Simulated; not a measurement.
Run report: LiF, single-point calculation (part 1 of 2)

The run: single-point calculation of LiF (slab, 24 atoms in the cell). Method and program: DFT PBE+D3(BJ), scalar-relativistic, plane waves, PAW, no spin polarisation.

The structure derives from an entry of the Crystallography Open Database. It belongs to a series of runs on one base structure; here: the slab at its places in the relaxed adsorbed structure. Figures and captions count atoms from 1; the log counts them from 0 in places.

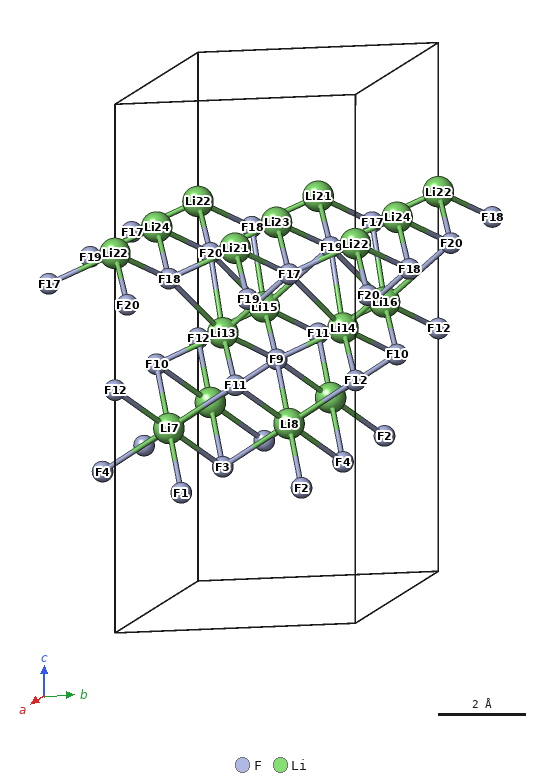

**Figure 1.** The structure as given in the input (ball-and-stick view of the cell of the calculation, with the vacuum cut short, seen slightly off an axis; bonded neighbours outside the cell are drawn too; atoms are numbered from 1 in the order of the input). Near neighbours in the crystal (not all of them lie inside the picture): F has 3 Li at 2.00 Å; Li has 6 F at 1.85 to 2.26 Å; F has 6 Li at 1.84 to 2.26 Å; Li has 3 F at 1.84 Å.

### The input
```yaml
crystal:
  lattice:
    - [5.6574267962, 0.0, 0.0]
    - [-2.8287133981, 4.8994753256, 0.0]
    - [0.0, 0.0, 25.549187045]
  atoms:
    - { symbol: F, position: [0.1666666667, 0.3333333333, 0.3131215089] }
    - { symbol: F, position: [0.1666666667, 0.8333333333, 0.3131215089] }
    - { symbol: F, position: [0.6666666667, 0.3333333333, 0.3131215089] }
    - { symbol: F, position: [0.6666666667, 0.8333333333, 0.3131215089] }
    - { symbol: Li, position: [0.3333333333, 0.1666666667, 0.3583212802] }
    - { symbol: Li, position: [0.3333333333, 0.6666666667, 0.3583212802] }
    - { symbol: Li, position: [0.8333333333, 0.1666666667, 0.3583212802] }
    - { symbol: Li, position: [0.8333333333, 0.6666666667, 0.3583212802] }
    - { symbol: F, position: [0.5, 0.5, 0.4035210514] }
    - { symbol: F, position: [0.5, 0.0, 0.4035210514] }
    - { symbol: F, position: [0.0, 0.5, 0.4035210514] }
    - { symbol: F, position: [0.0, 0.0, 0.4035210514] }
    - { symbol: Li, position: [0.6666388652, 0.3333644034, 0.4377488664] }
    - { symbol: Li, position: [0.6669227779, 0.8334182346, 0.4377393261] }
    - { symbol: Li, position: [0.1665787263, 0.3330743752, 0.4376899954] }
    - { symbol: Li, position: [0.1665225653, 0.8334745576, 0.4377308685] }
    - { symbol: F, position: [0.8333443738, 0.6668057175, 0.4974908578] }
    - { symbol: F, position: [0.8331799013, 0.1664945644, 0.4977641922] }
    - { symbol: F, position: [0.3335204339, 0.6669254103, 0.4984956676] }
    - { symbol: F, position: [0.3333568743, 0.1665744217, 0.4976181962] }
    - { symbol: Li, position: [-0.0009687534, 0.4996880129, 0.5310752098] }
    - { symbol: Li, position: [0.000136259, -5.86362e-05, 0.5308392796] }
    - { symbol: Li, position: [0.5005349582, 0.4994766269, 0.5310626366] }
    - { symbol: Li, position: [0.5003534938, 0.0010196348, 0.5312130061] }
basis:
  ecutwfc: 420
kpoints:
  mp_grid: { grid: [3, 3, 1] }
hamiltonian:
  xc: pbe
  dispersion: d3bj
scf:
  occupations: { method: gaussian, width: 0.05 }
output:
  forces: true
  eigenvalues: true
  write_density: true
  volumetric_format: npy
efield:
  axis: 3
  dipole_correction: true
  ramp_width: 0.04
```

Command:
```bash
dft run input.yaml --threads 2 --pin off --max-ram 5120MiB --backend cpu --events-out ev --progress --plain --runs-dir out
```

### Log
```
Engine: dft, aarch64-unknown-linux-gnu
Pseudopotentials: kind: paw
Pseudopotential: F, paw, valence charge 7, recommended cutoff 420 eV (normal), F.paw
Pseudopotential: Li, paw, valence charge 3, recommended cutoff 420 eV (normal), Li.paw
Functional definition: PBE
  parameter kappa = 0.804
  parameter beta = 0.06672455060314922
  exchange = pbe_x(kappa = kappa, mu = beta*pi^2/3)
  correlation = pbe_c(beta = beta)
Crystal: 24 atoms, lattice volume = 708.183 Å³
Basis set: ecut = 420 eV, 13885 PW (Γ), exchange–correlation on 80×80×360 points (8 copies of the dense FFT grid, shifted against one another)
Bands: 84, of which v1, the nominal top of the filled ones, is band 60 counted from 1 (59 counted from 0)
Symmetry: 1 space group operations
Space group: P1 (ITA 1), of the structure as read, at distance tolerance 8.9e-5 Å
k-points: 5 of 9 (time reversal used)
Non-local potential: F, projectors of the file, l = 0: 2, l = 1: 2, l = 2: 1
Non-local potential: Li, projectors of the file, l = 0: 3, l = 1: 2, l = 2: 1
PAW form: soft (Blöchl's): semilocal exchange-correlation on the pseudo side does not see the compensation charge
PAW one-centre angular grid: F, 110 points (default); XC on 64 Gauss nodes
PAW one-centre angular grid: Li, 110 points (default); XC on 64 Gauss nodes
Initial density: superposition of atomic densities (neutral atoms: chi_scale 0, normalization atom), corrected by the library's trained network
Initial wavefunctions: pseudopotential atomic-orbital guess
Functional: x = pbe(κ = 0.804, μ = 0.2195149727645171), c = pbe(β = 0.06672455060314922)
SCF iter   1: F=—  HF=-12184.067903 eV  |F-HF|=—  |Δ(HF+E_count)|=         —  Δρ=1.67e-2  dr2=1.53e1  ethr=1.77e-3  p=1.548 e·Å  D=3.96e-1 V/Å  ΔV_dip=-10.11 eV  dr2_dipole=6.71e0  V_vac-E_F(+/−)=2.02/12.13 eV  ⟨swp⟩=10.6  Hψ=2554  notcnv=0  defer=50
efield: sawtooth ramp at fractional position 0.9022 (placed from the atoms, in the widest stretch of the axis that holds none; the zero of the levels goes with the place), width 0.0400; the density the first Hamiltonian is built on has a dipole p = 1.548 e·Å; the dipole correction subtracts the counter field D = 3.96e-1 V/Å, which shifts the + side's vacuum level by -10.11 eV against the − side's; the planar-averaged density in the ramp window peaks in size at 4.4e-6 e/Å³
preconditioner: auto → LDOS  [metal: Δε(μ)=0.031 eV  Ē_g=12.050 eV  σ=0.050 eV  W_gap=0.32  n_scr=94 (ndim 8)  ℏωp=12.5 eV  f_vac=0.646  D(μ)=27.50/eV (n_scr^D=230)  β→1.0]
SCF iter   2: F=—  HF=-12183.734330 eV  |F-HF|=—  |Δ(HF+E_count)|=   3.34e-1  Δρ=8.79e-3  dr2=3.76e0  ethr=1.77e-3  p=1.334 e·Å  D=3.41e-1 V/Å  ΔV_dip=-8.71 eV  dr2_dipole=1.58e0  V_vac-E_F(+/−)=2.39/11.10 eV  ⟨swp⟩=2.0  Hψ=509  notcnv=0  defer=89
SCF iter   3: F=—  HF=-12183.821666 eV  |F-HF|=—  |Δ(HF+E_count)|=   8.73e-2  Δρ=6.15e-3  dr2=1.97e0  ethr=1.77e-3  p=1.269 e·Å  D=3.24e-1 V/Å  ΔV_dip=-8.29 eV  dr2_dipole=8.17e-1  V_vac-E_F(+/−)=2.85/11.13 eV  ⟨swp⟩=2.8  Hψ=557  notcnv=0  defer=88
SCF iter   4: F=—  HF=-12183.698599 eV  |F-HF|=—  |Δ(HF+E_count)|=   1.23e-1  Δρ=6.29e-3  dr2=1.80e0  ethr=1.64e-3  p=1.146 e·Å  D=2.93e-1 V/Å  ΔV_dip=-7.48 eV  dr2_dipole=6.66e-1  V_vac-E_F(+/−)=3.56/11.05 eV  ⟨swp⟩=2.0  Hψ=456  notcnv=0  defer=88
SCF iter   5: F=—  HF=-12183.629821 eV  |F-HF|=—  |Δ(HF+E_count)|=   6.88e-2  Δρ=5.59e-3  dr2=1.66e0  ethr=1.50e-3  p=1.129 e·Å  D=2.88e-1 V/Å  ΔV_dip=-7.37 eV  dr2_dipole=6.44e-1  V_vac-E_F(+/−)=3.69/11.06 eV  ⟨swp⟩=1.8  Hψ=398  notcnv=0  defer=88
SCF iter   6: F=—  HF=-12183.515356 eV  |F-HF|=—  |Δ(HF+E_count)|=   1.14e-1  Δρ=5.05e-3  dr2=1.30e0  ethr=1.38e-3  p=1.046 e·Å  D=2.67e-1 V/Å  ΔV_dip=-6.83 eV  dr2_dipole=4.78e-1  V_vac-E_F(+/−)=4.14/10.97 eV  ⟨swp⟩=2.0  Hψ=440  notcnv=0  defer=88
SCF iter   7: F=—  HF=-12183.869420 eV  |F-HF|=—  |Δ(HF+E_count)|=   3.54e-1  Δρ=1.72e-2  dr2=1.59e1  ethr=1.08e-3  p=0.910 e·Å  D=2.32e-1 V/Å  ΔV_dip=-5.94 eV  dr2_dipole=6.35e0  V_vac-E_F(+/−)=4.72/10.65 eV  ⟨swp⟩=2.0  Hψ=413  notcnv=0  defer=89  recentre
SCF iter   8: F=—  HF=-12183.638311 eV  |F-HF|=—  |Δ(HF+E_count)|=   2.31e-1  Δρ=5.45e-3  dr2=1.62e0  ethr=1.08e-3  p=1.128 e·Å  D=2.88e-1 V/Å  ΔV_dip=-7.37 eV  dr2_dipole=6.27e-1  V_vac-E_F(+/−)=3.66/11.02 eV  ⟨swp⟩=2.4  Hψ=447  notcnv=0  defer=89
SCF iter   9: F=—  HF=-12183.578497 eV  |F-HF|=—  |Δ(HF+E_count)|=   5.98e-2  Δρ=5.39e-3  dr2=1.56e0  ethr=1.08e-3  p=1.088 e·Å  D=2.78e-1 V/Å  ΔV_dip=-7.10 eV  dr2_dipole=5.92e-1  V_vac-E_F(+/−)=3.92/11.02 eV  ⟨swp⟩=2.0  Hψ=401  notcnv=0  defer=88
SCF iter  10: F=—  HF=-12183.563490 eV  |F-HF|=—  |Δ(HF+E_count)|=   1.50e-2  Δρ=5.34e-3  dr2=1.54e0  ethr=1.08e-3  p=1.080 e·Å  D=2.76e-1 V/Å  ΔV_dip=-7.05 eV  dr2_dipole=5.83e-1  V_vac-E_F(+/−)=3.96/11.01 eV  ⟨swp⟩=1.0  Hψ=332  notcnv=0  defer=88
SCF iter  11: F=—  HF=-12183.533960 eV  |F-HF|=—  |Δ(HF+E_count)|=   2.95e-2  Δρ=5.25e-3  dr2=1.49e0  ethr=1.08e-3  p=1.068 e·Å  D=2.73e-1 V/Å  ΔV_dip=-6.97 eV  dr2_dipole=5.68e-1  V_vac-E_F(+/−)=4.04/11.02 eV  ⟨swp⟩=2.0  Hψ=344  notcnv=0  defer=88
SCF iter  12: F=—  HF=-12183.512280 eV  |F-HF|=—  |Δ(HF+E_count)|=   2.17e-2  Δρ=6.14e-3  dr2=2.02e0  ethr=1.08e-3  p=1.039 e·Å  D=2.65e-1 V/Å  ΔV_dip=-6.78 eV  dr2_dipole=7.86e-1  V_vac-E_F(+/−)=4.21/10.99 eV  ⟨swp⟩=2.0  Hψ=440  notcnv=0  defer=88
SCF iter  13: F=—  HF=-12183.511607 eV  |F-HF|=—  |Δ(HF+E_count)|=   6.73e-4  Δρ=4.23e-3  dr2=9.70e-1  ethr=1.08e-3  p=1.061 e·Å  D=2.71e-1 V/Å  ΔV_dip=-6.93 eV  dr2_dipole=3.73e-1  V_vac-E_F(+/−)=4.13/11.05 eV  ⟨swp⟩=1.0  Hψ=389  notcnv=0  defer=88
SCF iter  14: F=—  HF=-12183.506649 eV  |F-HF|=—  |Δ(HF+E_count)|=   4.96e-3  Δρ=3.52e-3  dr2=6.57e-1  ethr=8.08e-4  p=1.047 e·Å  D=2.68e-1 V/Å  ΔV_dip=-6.84 eV  dr2_dipole=2.55e-1  V_vac-E_F(+/−)=4.19/11.02 eV  ⟨swp⟩=1.0  Hψ=332  notcnv=0  defer=88
SCF iter  15: F=—  HF=-12183.503932 eV  |F-HF|=—  |Δ(HF+E_count)|=   2.72e-3  Δρ=8.54e-4  dr2=3.71e-2  ethr=5.47e-4  p=1.052 e·Å  D=2.69e-1 V/Å  ΔV_dip=-6.87 eV  dr2_dipole=1.45e-2  V_vac-E_F(+/−)=4.17/11.04 eV  ⟨swp⟩=1.0  Hψ=332  notcnv=0  defer=88
SCF iter  16: F=—  HF=-12183.504510 eV  |F-HF|=—  |Δ(HF+E_count)|=   5.78e-4  Δρ=1.60e-3  dr2=1.36e-1  ethr=3.09e-5  p=1.051 e·Å  D=2.69e-1 V/Å  ΔV_dip=-6.86 eV  dr2_dipole=5.26e-2  V_vac-E_F(+/−)=4.17/11.04 eV  ⟨swp⟩=1.2  Hψ=333  notcnv=0  defer=88
SCF iter  17: F=—  HF=-12183.503922 eV  |F-HF|=—  |Δ(HF+E_count)|=   5.88e-4  Δρ=4.58e-4  dr2=1.08e-2  ethr=3.09e-5  p=1.054 e·Å  D=2.69e-1 V/Å  ΔV_dip=-6.88 eV  dr2_dipole=4.21e-3  V_vac-E_F(+/−)=4.17/11.04 eV  ⟨swp⟩=1.0  Hψ=332  notcnv=0  defer=88
SCF iter  18: F=—  HF=-12183.503820 eV  |F-HF|=—  |Δ(HF+E_count)|=   1.02e-4  Δρ=5.97e-5  dr2=1.57e-4  ethr=9.02e-6  p=1.054 e·Å  D=2.69e-1 V/Å  ΔV_dip=-6.88 eV  dr2_dipole=6.21e-5  V_vac-E_F(+/−)=4.16/11.05 eV  ⟨swp⟩=2.0  Hψ=402  notcnv=0  defer=88
SCF iter  19: F=—  HF=-12183.503792 eV  |F-HF|=—  |Δ(HF+E_count)|=   2.83e-5  Δρ=1.66e-5  dr2=9.86e-6  ethr=1.31e-7  p=1.055 e·Å  D=2.70e-1 V/Å  ΔV_dip=-6.89 eV  dr2_dipole=3.77e-6  V_vac-E_F(+/−)=4.16/11.05 eV  ⟨swp⟩=1.8  Hψ=443  notcnv=0  defer=88
SCF iter  20: F=—  HF=-12183.503834 eV  |F-HF|=—  |Δ(HF+E_count)|=   4.20e-5  Δρ=4.86e-6  dr2=9.83e-8  ethr=8.33e-11  p=1.055 e·Å  D=2.70e-1 V/Å  ΔV_dip=-6.89 eV  dr2_dipole=9.32e-9  V_vac-E_F(+/−)=4.16/11.05 eV  ⟨swp⟩=23.6  Hψ=3188  notcnv=0
SCF iter  21: F=—  HF=-12183.503834 eV  |F-HF|=—  |Δ(HF+E_count)|=   2.04e-7  Δρ=7.00e-6  dr2=2.01e-6  ethr=8.19e-11  p=1.055 e·Å  D=2.70e-1 V/Å  ΔV_dip=-6.89 eV  dr2_dipole=7.57e-7  V_vac-E_F(+/−)=4.16/11.05 eV  ⟨swp⟩=1.8  Hψ=336  notcnv=0  recentre
SCF iter  22: F=—  HF=-12183.503834 eV  |F-HF|=—  |Δ(HF+E_count)|=  2.93e-10  Δρ=3.78e-6  dr2=5.12e-7  ethr=8.19e-11  p=1.055 e·Å  D=2.70e-1 V/Å  ΔV_dip=-6.89 eV  dr2_dipole=1.90e-7  V_vac-E_F(+/−)=4.16/11.05 eV  ⟨swp⟩=1.0  Hψ=332  notcnv=0
SCF iter  23: F=-12183.503835 eV  HF=-12183.503835 eV  |F-HF|=6.11e-8  |Δ(HF+E_count)|=   1.65e-7  Δρ=9.64e-7  dr2=1.08e-8  ethr=8.19e-11  p=1.055 e·Å  D=2.70e-1 V/Å  ΔV_dip=-6.89 eV  dr2_dipole=1.30e-9  V_vac-E_F(+/−)=4.16/11.05 eV  ⟨swp⟩=8.6  Hψ=1642  notcnv=0
SCF 1 converged in 23 iterations: F = -12183.503835 eV  dr2 = 1.08e-8
  greatest PAW one-centre occupation: 1.000 electrons in one spin orbital (limit 2), on the Li atom at site 23 (counted from 0), in its partial waves of l = 0
```

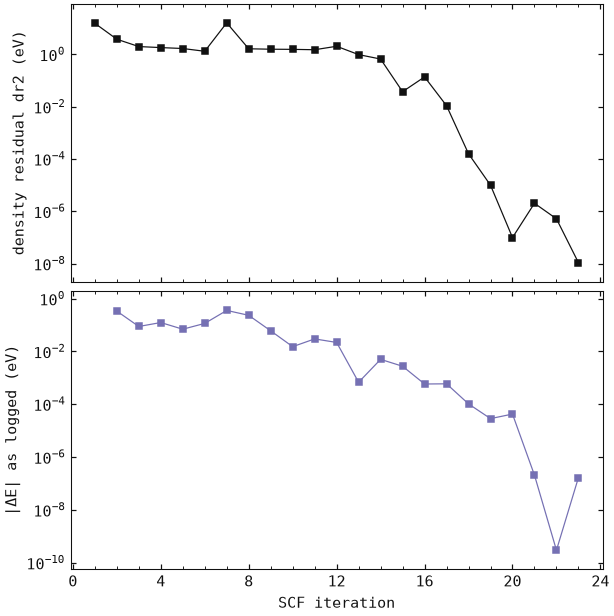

**Figure 2.** Convergence of the self-consistent field: density residual dr2 and size of the energy change against the SCF iteration. The residual falls unevenly and jumps up by a factor of two or more 3 times on the way down.

```
SCF converged after 23 iterations
Free energy (F): -12183.503835 eV
Harris-Foulkes:  -12183.503835 eV  (|F-HF|=6.11e-8)
Internal energy: -12183.471228 eV  (E = F + TS)
E sigma→0 (E₀):  -12183.487531 eV
Entropy (-TS):   -0.032607 eV (-1.359 meV/atom)
Fermi energy:    -4.011437 eV
Dipole field:    D = 0.269508 V/Å  (p = 1.054766 e·Å, saw-weighted, corrected)
Work function:   Φ+ = 4.1609 eV   Φ− = 11.0466 eV
Levels:          The Fermi level and band energies are counted from a zero that moves with the ramp; work functions are not
--- Per-component energies (eV) ---
  E_band       = -2476.026568
  E_kinetic    = 2756.988589
  E_local      = -115276.050393  (includes V_loc(G=0)·N_el)
  E_nonlocal   = 485.684102
  E_hartree    = 55950.403637
  E_xc         = -1094.579038
  E_vxc        = -1403.741355  (∫ρ·V_xc dr)
  E_paw        = -2658.874273  (= ΣΔE_a)
  E_vpaw       = -945.059256  (= ΣTr[D̂ρ^β])
  E_aug_tail   = 0.025093  (compensation charges beyond the density's cutoff)
  E_efield     = 0.142134  (sawtooth field / dipole correction)
  E_vefield    = 5.306326  (∫n·V_field dr)
  E_ewald      = 47655.918979
  E_disp       = -3.130057  (pairwise vdW)
  E_smearing   = -0.032607  (= −TS)
  E_closure    = -0.000000  (closes the sum)
  Σ components = -12183.503835   (vs F -12183.503835, Δ=0.00e0)
```

Timing: the PBE+D3(BJ) single point behind this (24 atoms in its input) needed 30 s of wall time on 2 threads of Arm Neoverse V1, with a peak memory of 0.98 GiB. The host was shared with other jobs. The program was a development build.
